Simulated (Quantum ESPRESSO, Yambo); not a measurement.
Two runs on SiC (P6_3mc).

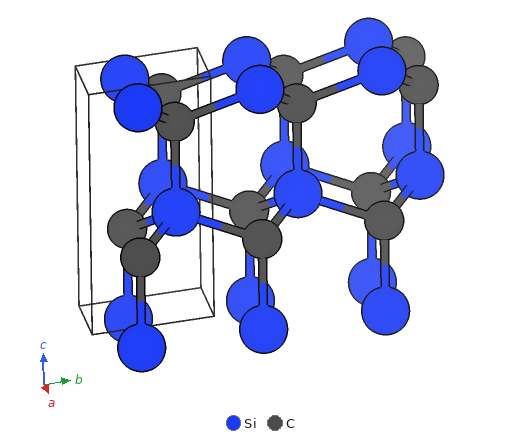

The structure (silicon blue, carbon dark grey). 2×3×1 cells are drawn. Some periodic images of atoms are drawn too.

It takes space group P6_3mc (No. 186, hexagonal). The conventional cell has a = 3.074 Å, b = 3.074 Å, c = 5.045 Å, α = 90.00°, β = 90.00°, γ = 120.00°. Nearest to Si lie 4 C at 1.88 to 1.90 Å. C has 4 Si at 1.88 to 1.90 Å nearest. Farther neighbours are not listed.

```
Si C
1.0
     3.07351    0.00000    0.00000
    -1.53676    2.66174    0.00000
     0.00000    0.00000    5.04525
Si C
2 2
Direct
  0.33333 0.66667 0.49960
  0.66667 0.33333 0.99960
  0.33333 0.66667 0.87540
  0.66667 0.33333 0.37540
```

The cell and positions are those that the Materials Project relaxed with its own functionals (PBE, PBE+U or r2SCAN), kept fixed.

The first (Yambo, G0W0 on PBE, norm-conserving files, 3×3×4 mesh, 180 bands, screening to 210.9 eV, Godby-Needs plasmon pole) moved the gap on the mesh from 2.28 eV to 2.99 eV.

Q: What gap does the second give (Yambo, evGW on PBE, norm-conserving files, 3×3×4 mesh, 180 bands, screening to 210.9 eV, Godby-Needs plasmon pole, carried to self-consistency)?

3.31 eV, that is +0.32 eV from the first. Updating W too weakens the screening and widens the gap further.

The 3×3×4 mesh is coarse for this cell, which bears on the long-range parts of exchange and screening.

Measured cost of this study's runs, whether or not they are used above (PBE, SiC, 4 atoms, cutoff 74 Ry), all on 4 MPI ranks of Arm Neoverse V1, shared host:

| program | run | k-mesh | bands | runs | wall time |
| --- | --- | --- | --- | --- | --- |
| Quantum ESPRESSO's pw.x | SCF | 6×6×4 | – | 1 | 5.4 s |
| Quantum ESPRESSO's pw.x | states at fixed density | 3×3×4 | 180 | 1 | 16 s |

Each time is that of one step. Some steps read the files of earlier runs, which need not all be listed here.

[Paths, hosts, dates, memory and timing lines, banners, echoed tables and standing remarks are left out of the program output.]

[Logs are printed without paths, hosts, clocks, repeated set-up lines and the standing remarks that a program may print on its own settings, such as how far it seeks lower states.]

[Runs of the session that timed out or met a known fault of the program may be left out.]

[Hosts, paths, dates, database ids (printed as entryN), source tags and the programs' standing remarks are cut or masked in the printed files.]

[This study's Quantum ESPRESSO runs used version 7.5.]
